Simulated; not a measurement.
# Be3P4Os: what a guessed cell relaxes into

Where does this trial cell of Be3P4Os go when cell and atoms are let free?

Program: an electronic-structure code. Level of theory: DFT PBE, scalar-relativistic, plane waves, PAW. These are calculated values, not measurements.

## Step 1: The structure to begin with

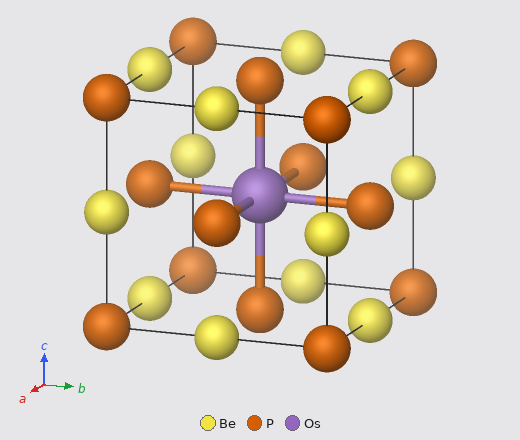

The starting structure, seen slightly off an axis (beryllium yellow, phosphorus orange, osmium purple). Atoms on the faces are drawn again on the opposite ones.

Coordinates:

```cif
data_structure
_symmetry_space_group_name_H-M 'Pm-3m'
_symmetry_Int_Tables_number 221
_cell_length_a 4.9554
_cell_length_b 4.9554
_cell_length_c 4.9554
_cell_angle_alpha 90.000
_cell_angle_beta 90.000
_cell_angle_gamma 90.000
_cell_volume 121.68
loop_
_atom_site_label
_atom_site_type_symbol
_atom_site_symmetry_multiplicity
_atom_site_Wyckoff_symbol
_atom_site_fract_x
_atom_site_fract_y
_atom_site_fract_z
_atom_site_occupancy
Be1 Be 3 d 0.00000 0.00000 0.50000 1
P1 P 1 a 0.00000 0.00000 0.00000 1
P2 P 3 c 0.50000 0.50000 0.00000 1
Os1 Os 1 b 0.50000 0.50000 0.50000 1
```

Recipe of the guess: species swapped into a database cell of KNa3H4 (Pm-3m, No. 221), with Os on the K sites, Be on the Na sites and P on the H sites. The dimensions are guesses.

## Step 2: Probe: one point on a coarse mesh

Contents of input.yaml:

```yaml
crystal:
  lattice:
    - [4.95537345, 0.0, 0.0]
    - [0.0, 4.95537345, 0.0]
    - [0.0, 0.0, 4.95537345]
  atoms:
    - { symbol: Be, position: [0.0, 0.0, 0.5] }
    - { symbol: Be, position: [0.0, 0.5, 0.0] }
    - { symbol: Be, position: [0.5, 0.0, 0.0] }
    - { symbol: P, position: [0.0, 0.0, 0.0] }
    - { symbol: P, position: [0.5, 0.5, 0.0] }
    - { symbol: P, position: [0.5, 0.0, 0.5] }
    - { symbol: P, position: [0.0, 0.5, 0.5] }
    - { symbol: Os, position: [0.5, 0.5, 0.5] }
basis:
  ecutwfc: 420
kpoints:
  mp_grid: { grid: [4, 4, 4] }
hamiltonian:
  xc: pbe
scf:
  occupations: { method: gaussian, width: 0.1 }
  lower_state_search: "off"
output:
  forces: true
  stress: true
  eigenvalues: true
```

Run with:

```bash
> dft run input.yaml --threads 1 --pin off --max-ram 2048MiB --backend cpu --events-out ev --progress --plain --runs-dir out
```

The program printed, cut to the lines that bear on the results:

```text
[...]
SCF converged after 7 iterations
Free energy (F): -14682.548216 eV
[...]
E sigma→0 (E₀):  -14682.532854 eV
Entropy (-TS):   -0.030722 eV (-3.840 meV/atom)
Fermi energy:    8.780279 eV
[...]
--- Forces (eV/Å), atoms counted from 1 ---
  atom   1  Be     0.00000000     0.00000000     0.00000000
  atom   2  Be     0.00000000    -0.00000000     0.00000000
  atom   3  Be    -0.00000000    -0.00000000     0.00000000
  atom   4  P     -0.00000000    -0.00000000    -0.00000000
  atom   5  P     -0.00000000     0.00000000     0.00000000
  atom   6  P     -0.00000000    -0.00000000     0.00000000
  atom   7  P      0.00000000     0.00000000    -0.00000000
  atom   8  Os     0.00000000     0.00000000     0.00000000
[...]
--- Stress (GPa, compression-positive) ---
      -13.361283       0.000000       0.000000
        0.000000     -13.361283       0.000000
       -0.000000       0.000000     -13.361283
  P = ⅓ Tr σ = -13.3613 GPa (-133.613 kbar)
--- Band table (eV; the first three rows and the last of 10) ---
  k-point 0: bands = ["-77.2308", "-36.6852", "-36.6852", "-36.6852", "-4.0448", "-1.2706", "-1.2706", "-0.4044", "3.3156", "3.3156", "3.3156", "6.4120", "6.4120", "6.4120", "6.5553", "6.5553", "6.5553", "7.0238", "7.0238", "7.0238", "7.8355", "7.8355", "9.4685", "9.4685", "9.4685", [...]
[...]
```

Wall time 2.1 s (1 thread of Arm Neoverse V2, shared host); peak memory 0.36 GiB.

Read-out: pressure -13.4 GPa, largest force 0.00 eV/Å, gap on this mesh none (metal). A guess like this is first relaxed loosely on the coarse mesh.

[end of part 1 of 3]
